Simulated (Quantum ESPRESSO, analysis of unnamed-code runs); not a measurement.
# Vibrations at H_O in SiO2 (P3_221) from displaced atoms (Quantum ESPRESSO)

Aim: the highest vibrational modes at H_O in SiO2 (P3_221), charge +1, from forces under small displacements. Model: a cell of 72 host atoms with 1 O taken out and 1 H put in.

Method: Quantum ESPRESSO plane-wave DFT, PBE, GBRV 1.5 PBE potentials; relaxation and finite-displacement force constants of a defect supercell, in Quantum ESPRESSO 7.5.

## Step 1: The starting structure

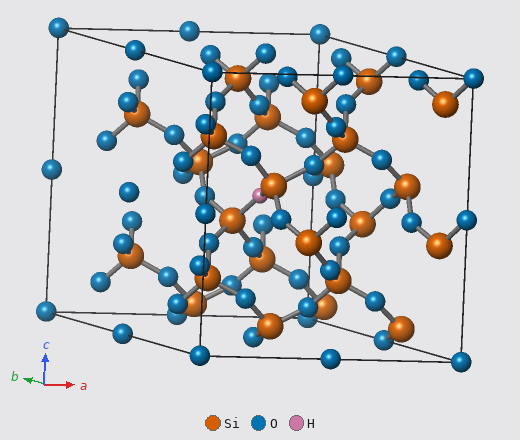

Start, viewed slightly off an axis; silicon orange, oxygen blue, hydrogen pink. Bonds to atoms that aren't drawn are left out. Some periodic images of atoms are drawn too.

The cell holds 72 atoms: 24 Si, 47 O and 1 H. Its edges and angles: a = 10.045 Å, b = 10.045 Å, c = 11.021 Å, α = 90.0°, β = 90.0°, γ = 120.0°. It derives from SiO2. Nearest the centre at fractional (0.293, 0.421, 0.436): H5 at 0.07 Å, Si11 at 1.60 Å, Si21 at 1.60 Å, O17 at 2.62 Å, O25 at 2.66 Å, O27 at 2.67 Å, O7 at 2.67 Å, O4 at 2.68 Å. The cell carries charge +1.

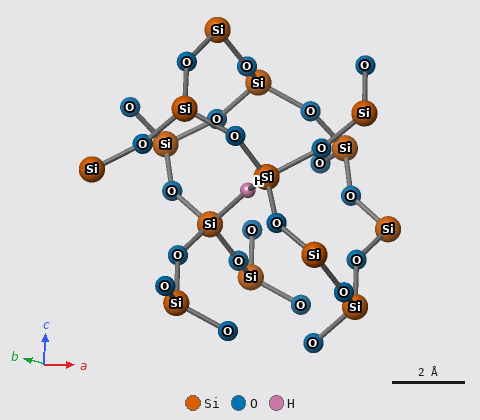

The atoms within 5 Å of the centre.

The host's cell was relaxed beforehand at this level; the supercell's shortest repeat is 10.0 Å, and it is sampled at the zone centre.

## Step 2: Relaxation

Harmonic modes want a structure without forces; the start is slightly displaced and has no symmetry.

File pw.in:

```
&CONTROL
  calculation = 'relax'
  prefix = 'pwscf'
  outdir = './tmp'
  pseudo_dir = './pseudo'
  tprnfor = .true.
  disk_io = 'low'
  nstep = 90
  forc_conv_thr = 0.00047
  etot_conv_thr = 0.0001
/
&SYSTEM
  ibrav = 0
  nat = 72
  ntyp = 3
  ecutwfc = 45
  ecutrho = 360
  nbnd = 197
  occupations = 'smearing'
  smearing = 'fd'
  degauss = 0.00073499
  tot_charge = 1
  nosym = .true.
/
&ELECTRONS
  conv_thr = 7d-08
  electron_maxstep = 100
  mixing_beta = 0.5
/
&IONS
  ion_dynamics = 'bfgs'
/
ATOMIC_SPECIES
Si    28.0850 si_pbe_v1.uspp.F.UPF
O     15.9990 o_pbe_v1.2.uspp.F.UPF
H      1.0080 h_pbe_v1.4.uspp.F.UPF
CELL_PARAMETERS angstrom
  10.0453486328    0.0000000000    0.0000000000
  -5.0226743164    8.6995271960    0.0000000000
   0.0000000000    0.0000000000   11.0208862231
ATOMIC_POSITIONS angstrom
Si    -1.1966638371    2.0771957294    1.8327022843
Si     1.3012959912    2.2702289898   -0.0148746983
Si     2.3942667329    0.0201032287    3.6662456616
O     -1.0813596195    3.2442456596    2.9746972926
H      0.8358310531    3.5899541860    4.8039644529
O      0.2545570595    1.7827266596    1.1256653989
O      1.4107663211    1.0935225031    4.3502874507
O      2.7519383033    2.5278620230    0.7083537373
O      3.3416134085    0.6872203444    2.5033477284
Si    -1.2047626829    2.0719870322    7.3489570985
Si     1.1998946864    2.2412175559    5.4370541807
[... 1 atom line left out ...]
O     -1.0725403216    3.2501638768    8.4710330925
[... 1 atom line left out ...]
O      0.2257516742    1.8040319812    6.6633550982
[... 1 atom line left out ...]
O      2.7458426144    2.5768799684    6.2261617792
[... 3 atom lines left out ...]
Si    -0.1027371836    4.3150155297    3.6831738902
[... 3 atom lines left out ...]
O     -1.0790000440    5.4611698633    4.3967687009
[... 1 atom line left out ...]
O      0.8241720530    5.0626408476    2.5346787499
[... 1 atom line left out ...]
Si    -1.1996415528    6.6101016424    5.5102702895
Si    -0.1246262977    4.3672555146    9.1938681985
[... 2 atom lines left out ...]
O     -2.2865730453    6.1578536765    6.6176496851
[... 1 atom line left out ...]
O      0.2465883040    6.9303086676    6.2022520358
O      0.8185658302    5.0428689658    8.0589374350
Si     3.8233459360    2.0696255914    1.8473512965
[... 2 atom lines left out ...]
O      3.9377524732    3.2514790294    2.9722351762
[... 4 atom lines left out ...]
O      8.3639007267    0.6669717845    2.5598363553
Si     3.8476176343    2.0717274728    7.3431487196
Si     6.3349311807    2.2624217668    5.5269219129
[... 5 atom lines left out ...]
O      7.7574603664    2.5347710313    6.2395387467
[... 1 atom line left out ...]
Si     1.3357639518    6.4006677798    1.8336865244
[... 1 atom line left out ...]
Si     4.9043500783    4.3508352257    3.6623440873
O      1.4461064246    7.5785721666    2.9672004393
[... 1 atom line left out ...]
O      2.7478580992    6.1570286811    1.1320227788
O      3.9440046423    5.4550097526    4.3873647151
[... 2 atom lines left out ...]
Si     1.3062012979    6.4017486136    7.3615004127
Si     3.8404887340    6.6247020236    5.5185713692
[... 3 atom lines left out ...]
O      2.7836497944    6.1749201579    6.6257950933
[... 2 atom lines left out ...]
O      5.8189495936    5.0436773919    8.0522080240
K_POINTS gamma
```

Command:

```sh
> OMP_NUM_THREADS=1 mpirun -n 4 pw.x -in pw.in > pw.out
```

The log of the run:

```text
[shortened: banners, details of potentials and solvers, and blank lines are left out]
     gamma-point specific algorithms are used
     one sub-group per band group will be used
     scalapack distributed-memory algorithm (size of sub-group:  2*  2 procs)
     bravais-lattice index     =            0
     lattice parameter (alat)  =      18.9830  a.u.
     unit-cell volume          =    6499.4078 (a.u.)^3
     number of atoms/cell      =           72
     number of atomic types    =            3
     number of electrons       =       378.00
     number of Kohn-Sham states=          197
     kinetic-energy cutoff     =      45.0000  Ry
     charge density cutoff     =     360.0000  Ry
     scf convergence threshold =      7.0E-08
     mixing beta               =       0.5000
     number of iterations used =            8  plain     mixing
     energy convergence thresh.=      1.0E-04
     force convergence thresh. =      4.7E-04
     Exchange-correlation=  SLA  PW   PBX  PBC
                           (   1   4   3   4   0   0   0)
     nstep                     =           90
     crystal axes: (cart. coord. in units of alat)
               a(1) = (   1.000000   0.000000   0.000000 )
               a(2) = (  -0.500000   0.866025   0.000000 )
               a(3) = (   0.000000   0.000000   1.097113 )
     PseudoPot. # 1 for Si read from file:
     si_pbe_v1.uspp.F.UPF
     Pseudo is Ultrasoft + core correction, Zval =  4.0
[...]
PseudoPot. # 2 for O  read from file:
     o_pbe_v1.2.uspp.F.UPF
     Pseudo is Ultrasoft + core correction, Zval =  6.0
[...]
PseudoPot. # 3 for H  read from file:
     h_pbe_v1.4.uspp.F.UPF
     Pseudo is Ultrasoft, Zval =  1.0
     atomic species   valence    mass     pseudopotential
     Si                4.00    28.08500     Si( 1.00)
     O                 6.00    15.99900     O ( 1.00)
     H                 1.00     1.00800     H ( 1.00)
     No symmetry found
     site n.     atom                  positions (alat units)
         1        Si     tau(   1) = (  -0.1191262   0.2067818   0.1824429  )
         2        Si     tau(   2) = (   0.1295421   0.2259980  -0.0014808  )
         3        Si     tau(   3) = (   0.2383458   0.0020012   0.3649695  )
         4        O      tau(   4) = (  -0.1076478   0.3229600   0.2961268  )
[...]
number of k points=     1  Fermi-Dirac smearing, width (Ry)=  0.0007
                       cart. coord. in units 2pi/alat
        k(    1) = (   0.0000000   0.0000000   0.0000000), wk =   2.0000000
     Dense  grid:   374742 G-vectors     FFT dimensions: ( 120, 120, 125)
     Smooth grid:   132564 G-vectors     FFT dimensions: (  81,  81,  90)
     Check: negative core charge=   -0.000001
     starting charge     378.9838, renormalised to     378.0000
     Self-consistent Calculation
     iteration #  1     ecut=    45.00 Ry     beta= 0.50
     total energy              =   -1751.02871455 Ry
     estimated scf accuracy    <      20.42696404 Ry
     iteration #  2     ecut=    45.00 Ry     beta= 0.50
     total energy              =   -1757.05612081 Ry
     estimated scf accuracy    <       2.17057435 Ry
     iteration #  3     ecut=    45.00 Ry     beta= 0.50
     total energy              =   -1757.22430427 Ry
     estimated scf accuracy    <       0.23476501 Ry
[...]
[... 211 further cycles ...]
[...]
estimated scf accuracy    <       0.00000012 Ry
     iteration #  4     ecut=    45.00 Ry     beta= 0.50
     total energy              =   -1757.43034599 Ry
     estimated scf accuracy    <       0.00000002 Ry
     iteration #  5     ecut=    45.00 Ry     beta= 0.50
     total energy              =   -1757.43034599 Ry
     estimated scf accuracy    <          1.5E-09 Ry
     iteration #  6     ecut=    45.00 Ry     beta= 0.50
     End of self-consistent calculation
          k = 0.0000 0.0000 0.0000 ( 16568 PWs)   bands (ev):
   -17.3427 -17.1380 -16.9292 -16.8738 -16.8298 -16.7956 -16.7715 -16.7364
   -16.6756 -16.5154 -16.4411 -16.4049 -16.3569 -16.2679 -16.2570 -16.1140
   -15.9517 -15.9312 -15.9231 -15.8787 -15.8132 -15.7680 -15.7549 -15.5731
   -15.5426 -15.5058 -15.4678 -15.2740 -15.2590 -15.2330 -15.2289 -15.2066
[...]
the Fermi energy is     3.1750 ev
!    total energy              =   -1757.43034599 Ry
     estimated scf accuracy    <          1.2E-10 Ry
     smearing contrib. (-TS)   =       0.00000000 Ry
     internal energy E=F+TS    =   -1757.43034599 Ry
     The total energy is F=E-TS. E is the sum of the following terms:
     one-electron contribution =    -902.87618889 Ry
     hartree contribution      =     646.37632185 Ry
     xc contribution           =    -455.57462286 Ry
     ewald contribution        =   -1045.35585609 Ry
     convergence has been achieved in   6 iterations
     Forces acting on atoms (cartesian axes, Ry/au):
     atom    1 type  1   force =    -0.00011722    0.00002965   -0.00000081
     atom    2 type  1   force =    -0.00006134   -0.00020559   -0.00009914
     atom    3 type  1   force =    -0.00001175   -0.00022442    0.00008833
     atom    4 type  2   force =     0.00004667   -0.00014043    0.00002398
[...]
Total force =     0.002398     Total SCF correction =     0.000018
     Energy error            =      9.5E-06 Ry
     Gradient error          =      4.9E-04 Ry/Bohr
     number of scf cycles    =  33
     number of bfgs steps    =  32
     energy             old  =   -1757.4303364882 Ry
     energy             new  =   -1757.4303459933 Ry
     CASE: energy            _new < energy            _old
     new trust radius        =       0.0021073790 bohr
     new conv_thr            =       0.0000000007 Ry
ATOMIC_POSITIONS (angstrom)
Si              -1.1966258989        2.0229355986        1.8185083030
Si               1.3166354577        2.2789165788       -0.0115586538
Si               2.4206878528       -0.0489255432        3.6133967636
O               -1.0323961776        3.1526382772        3.0265593204
[...]
Check: negative core charge=   -0.000001
     Self-consistent Calculation
     iteration #  1     ecut=    45.00 Ry     beta= 0.50
     total energy              =   -1757.43035235 Ry
     estimated scf accuracy    <       0.00000766 Ry
     iteration #  2     ecut=    45.00 Ry     beta= 0.50
     total energy              =   -1757.43035294 Ry
     estimated scf accuracy    <       0.00000086 Ry
     iteration #  3     ecut=    45.00 Ry     beta= 0.50
     total energy              =   -1757.43035308 Ry
     estimated scf accuracy    <       0.00000008 Ry
     iteration #  4     ecut=    45.00 Ry     beta= 0.50
     total energy              =   -1757.43035310 Ry
     estimated scf accuracy    <       0.00000001 Ry
     iteration #  5     ecut=    45.00 Ry     beta= 0.50
     total energy              =   -1757.43035310 Ry
     estimated scf accuracy    <          9.2E-10 Ry
     iteration #  6     ecut=    45.00 Ry     beta= 0.50
     End of self-consistent calculation
          k = 0.0000 0.0000 0.0000 ( 16568 PWs)   bands (ev):
   -17.3432 -17.1386 -16.9296 -16.8743 -16.8300 -16.7954 -16.7714 -16.7364
   -16.6747 -16.5161 -16.4414 -16.4047 -16.3577 -16.2670 -16.2559 -16.1145
   -15.9522 -15.9317 -15.9231 -15.8786 -15.8129 -15.7685 -15.7550 -15.5733
   -15.5426 -15.5056 -15.4683 -15.2748 -15.2591 -15.2330 -15.2292 -15.2063
[...]
the Fermi energy is     3.1749 ev
!    total energy              =   -1757.43035310 Ry
     estimated scf accuracy    <          9.5E-11 Ry
     smearing contrib. (-TS)   =       0.00000000 Ry
     internal energy E=F+TS    =   -1757.43035310 Ry
     The total energy is F=E-TS. E is the sum of the following terms:
     one-electron contribution =    -902.86897218 Ry
     hartree contribution      =     646.37277168 Ry
     xc contribution           =    -455.57421389 Ry
     ewald contribution        =   -1045.35993871 Ry
     convergence has been achieved in   6 iterations
     Forces acting on atoms (cartesian axes, Ry/au):
     atom    1 type  1   force =     0.00006024   -0.00008230   -0.00010662
     atom    2 type  1   force =    -0.00009949   -0.00003357   -0.00017699
     atom    3 type  1   force =     0.00013552   -0.00010930    0.00016325
     atom    4 type  2   force =     0.00004229   -0.00007007    0.00018362
[...]
Total force =     0.002104     Total SCF correction =     0.000016
     Energy error            =      7.1E-06 Ry
     Gradient error          =      4.6E-04 Ry/Bohr
     bfgs converged in  34 scf cycles and  33 bfgs steps
     (criteria: energy <  1.0E-04 Ry, force <  4.7E-04 Ry/Bohr)
     End of BFGS Geometry Optimization
     Final energy             =   -1757.4303531028 Ry
Begin final coordinates
ATOMIC_POSITIONS (angstrom)
Si              -1.1966258989        2.0229355986        1.8185083030
Si               1.3166354577        2.2789165788       -0.0115586538
Si               2.4206878528       -0.0489255432        3.6133967636
O               -1.0323961776        3.1526382772        3.0265593204
[...]
End final coordinates
   JOB DONE.
```

The job ended after 37 min (4 MPI ranks of Arm Neoverse N1, shared host; peak memory 2.2 GiB; 2.5 h of CPU time).

Step by step (22 of 34):

```csv
step,energy less that of the first step (eV)
0,0.0000
2,-1.8285
3,-1.9044
5,-1.9683
6,-1.9798
8,-1.9990
9,-2.0043
11,-2.0124
13,-2.0180
14,-2.0206
16,-2.0249
17,-2.0270
19,-2.0301
20,-2.0312
22,-2.0335
24,-2.0350
25,-2.0356
27,-2.0366
28,-2.0369
30,-2.0374
31,-2.0376
33,-2.0378
```

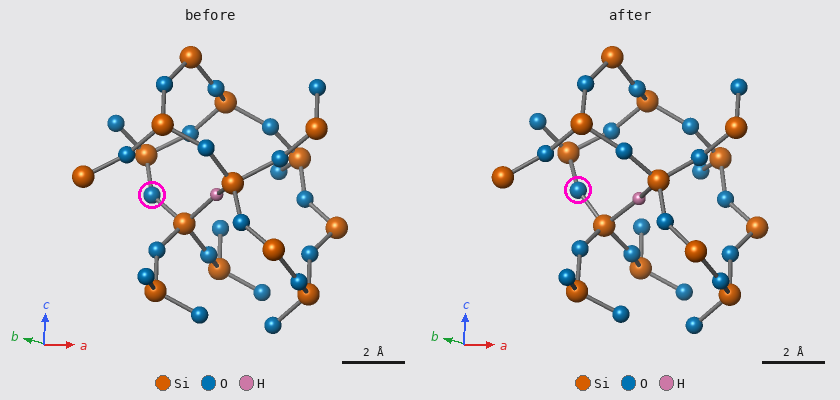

Before and after: the atoms that start within 5 Å of the centre. O25, which moves most, is ringed if it is among them.

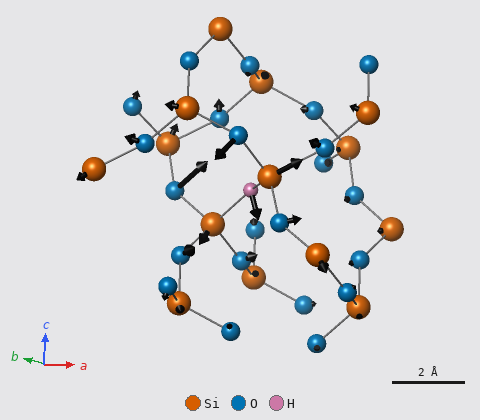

Displacements in the relaxation near the centre, exaggerated; the longest in the cell stands for 0.27 Å.

The atoms that moved most (Å):

```
atom      dx      dy      dz  length
 O25   0.140  -0.141   0.177   0.266
 O15  -0.094   0.088  -0.133   0.185
Si11   0.135  -0.068   0.093   0.177
  H5   0.034  -0.075  -0.130   0.154
 O23  -0.001  -0.129  -0.074   0.149
  O4   0.049  -0.092   0.052   0.116
 O51  -0.080  -0.012  -0.062   0.102
Si21  -0.043   0.031  -0.083   0.099
```

From the first step to the last the energy fell by 2.038 eV, and the largest move was 0.27 Å (O25).

## Step 3: Displaced atoms

Forces at +u and −u give one row of force constants by a central difference; the threshold is tighter, since small differences of forces are read.

8 atoms, the light atom and those nearest to it (O4, H5, O7, Si11, O15, O17, Si21 and O25) are moved by ±0.015 Å along x, y and z, one at a time: 48 runs. The first:

File pw.in:

```
&CONTROL
  calculation = 'scf'
  prefix = 'pwscf'
  outdir = './tmp'
  pseudo_dir = './pseudo'
  tprnfor = .true.
  disk_io = 'low'
/
&SYSTEM
  ibrav = 0
  nat = 72
  ntyp = 3
  ecutwfc = 45
  ecutrho = 360
  nbnd = 197
  occupations = 'smearing'
  smearing = 'fd'
  degauss = 0.00073499
  tot_charge = 1
  nosym = .true.
/
&ELECTRONS
  conv_thr = 1d-09
  electron_maxstep = 100
  mixing_beta = 0.5
  startingpot = 'file'
  startingwfc = 'file'
/
ATOMIC_SPECIES
Si    28.0850 si_pbe_v1.uspp.F.UPF
O     15.9990 o_pbe_v1.2.uspp.F.UPF
H      1.0080 h_pbe_v1.4.uspp.F.UPF
CELL_PARAMETERS angstrom
  10.0453486328    0.0000000000    0.0000000000
  -5.0226743164    8.6995271960    0.0000000000
   0.0000000000    0.0000000000   11.0208862231
ATOMIC_POSITIONS angstrom
Si    -1.1966258989    2.0229355986    1.8185083030
Si     1.3166354577    2.2789165788   -0.0115586538
[... 2 atom lines left out ...]
H      0.8701100376    3.5147010533    4.6741858688
[... 5 atom lines left out ...]
Si     1.3346773673    2.1736363396    5.5303680662
[... 3 atom lines left out ...]
O      0.1315036406    1.8920852390    6.5300391348
[... 1 atom line left out ...]
O      2.6908297077    2.6349399441    6.2434589664
[... 3 atom lines left out ...]
Si    -0.1459485528    4.3457832130    3.6001015021
[... 3 atom lines left out ...]
O     -0.9390379280    5.3200097337    4.5734442053
[... 46 atom lines left out ...]
O      5.8354974455    5.0250524825    8.0430544224
K_POINTS gamma
```

The log of the run:

```text
[shortened: banners, details of potentials and solvers, and blank lines are left out]
[banner, memory and clock lines left out]
     gamma-point specific algorithms are used
     one sub-group per band group will be used
     bravais-lattice index     =            0
     lattice parameter (alat)  =      18.9830  a.u.
     unit-cell volume          =    6499.4078 (a.u.)^3
     number of atoms/cell      =           72
     number of atomic types    =            3
     number of electrons       =       378.00
     number of Kohn-Sham states=          197
     kinetic-energy cutoff     =      45.0000  Ry
     charge density cutoff     =     360.0000  Ry
     scf convergence threshold =      1.0E-09
     mixing beta               =       0.5000
     number of iterations used =            8  plain     mixing
     Exchange-correlation=  SLA  PW   PBX  PBC
                           (   1   4   3   4   0   0   0)
     crystal axes: (cart. coord. in units of alat)
[...]
Check: negative core charge=   -0.000001
     The initial density is read from file :
     ./tmp/pwscf.save/charge-density
     Self-consistent Calculation
     iteration #  1     ecut=    45.00 Ry     beta= 0.50
     total energy              =   -1757.42705324 Ry
     estimated scf accuracy    <       0.02403221 Ry
     iteration #  2     ecut=    45.00 Ry     beta= 0.50
[...]
total energy              =   -1757.43022933 Ry
     estimated scf accuracy    <          8.1E-09 Ry
     iteration #  8     ecut=    45.00 Ry     beta= 0.50
[...]
k = 0.0000 0.0000 0.0000 ( 16568 PWs)   bands (ev):
   -17.3458 -17.1407 -16.9291 -16.8785 -16.8300 -16.7949 -16.7706 -16.7374
[...]
the Fermi energy is     3.1775 ev
!    total energy              =   -1757.43022933 Ry
     estimated scf accuracy    <          9.3E-10 Ry
[...]
convergence has been achieved in   8 iterations
     Forces acting on atoms (cartesian axes, Ry/au):
     atom    1 type  1   force =     0.00170496    0.00025467    0.00028389
[...]
Total force =     0.017482     Total SCF correction =     0.000046
```

Wall time 68 s (4 MPI ranks); peak memory 2.2 GiB; 4.5 min of CPU time.

Force on H5 when it is itself moved (eV/Å):

```csv
move,Fx,Fy,Fz
−x,0.0611,-0.0251,0.0317
+x,-0.0676,0.0405,-0.0364
−y,-0.0369,0.1102,-0.0511
+y,0.0287,-0.0906,0.0431
−z,0.0308,-0.0387,0.0759
+z,-0.0373,0.0554,-0.0813
```

The 48 runs took 56 min together.

## Step 4: The modes

The force constants among the moved atoms are symmetrised, corrected on the diagonal by the sum over all atoms, weighted by the masses and diagonalised.

Frequencies (cm⁻¹): 196, 199, 210, 216, 238, 266, 294, 323, 335, 373, 398, 466, 499, 523, 552, 666, 823, 940, 1023, 1084, 1104, 1129, 1135, 1718.

The highest, neighbours within 1.3 cm⁻¹ together:

```csv
mode (cm⁻¹),modes,mostly on,share
1718,1,H5,0.97
1135,1,O15,0.65
1129,1,O25,0.57
1104,1,4 O atoms,0.75
1084,1,3 O atoms,0.78
1023,1,5 O atoms,0.88
940,1,H5,0.92
823,1,H5,0.92
```

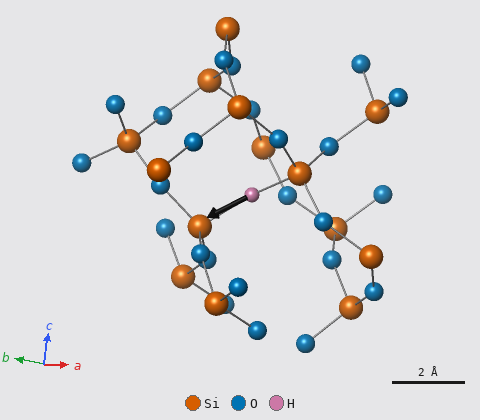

Displacements in the mode at 1718 cm⁻¹; arrows are exaggerated.

With one mass changed (modes that lie mostly on that atom and can be followed):

```csv
atom,new mass (u),mode (cm⁻¹),with the new mass (cm⁻¹),old over new
H5,2.014,1718,1247,1.377
H5,2.014,940,698,1.346
H5,2.014,823,602,1.367
```

## Step 5: Outcome

```json
{"atoms displaced": "8", "highest modes": "1718, 1135, 1129, 1104 cm⁻¹", "highest mode lies on": "H5, share 0.97"}
```

The highest mode lies at 1718 cm⁻¹, with a share of 0.97 on H5. In the relaxed cell the nearest neighbours of H5 are Si11 at 1.66 Å, Si21 at 1.70 Å and O7 at 2.52 Å. A mass of 2.01 u on H5 moves the 1718 cm⁻¹ mode to 1247 cm⁻¹, a ratio of 1.377 against 1.414 for the atom alone on a fixed wall. The host's spectrum isn't part of this session; modes inside it are discrete here only because the other atoms are held. The runs told in this session's steps took 1.5 h of wall time together, on 4 MPI ranks. Limits: harmonic modes at zero temperature, one cell at the zone centre, and PBE's own bond lengths, which move frequencies by a few per cent; hydrogen in a bridge or a short hydrogen bond is strongly anharmonic, and modes on the outer displaced atoms depend on the cut.

[Logs are printed without paths, hosts, clocks, repeated set-up lines and the standing remarks that a program may print on its own settings, such as how far it seeks lower states.]

[Hosts, paths, dates, database ids (printed as entryN), source tags and the programs' standing remarks are cut or masked in the printed files.]
